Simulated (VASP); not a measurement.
# Atoms in Ti₂O

Ti₂O (space group P3̄m1, No. 164), with a = 2.955 Å and c = 4.824 Å. The picture shows the structure after relaxing cell and atoms with r²SCAN in VASP.

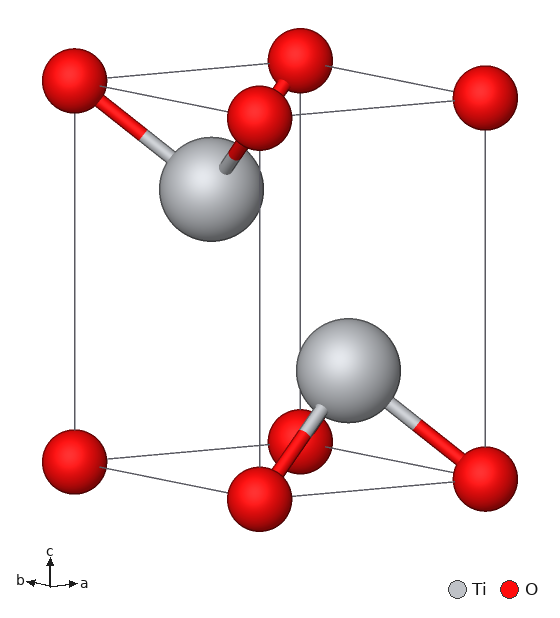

The frame is the conventional cell.

Around each Ti lie three O, 2.15 Å away. Each O is bound to six Ti. The bonds drawn link the atoms into layers; none run from one layer to the next.

The conventional cell holds 1 formula unit in 36.5 Å³, which makes a density of 5.09 g/cm³.

Measured cost: 11 min on 4 MPI ranks of Intel Xeon 6975P-C (Granite Rapids), shared host (VASP, cell relaxation, r2SCAN, Ti2O, 3 atoms, k-mesh 18×18×10, cutoff 520 eV).
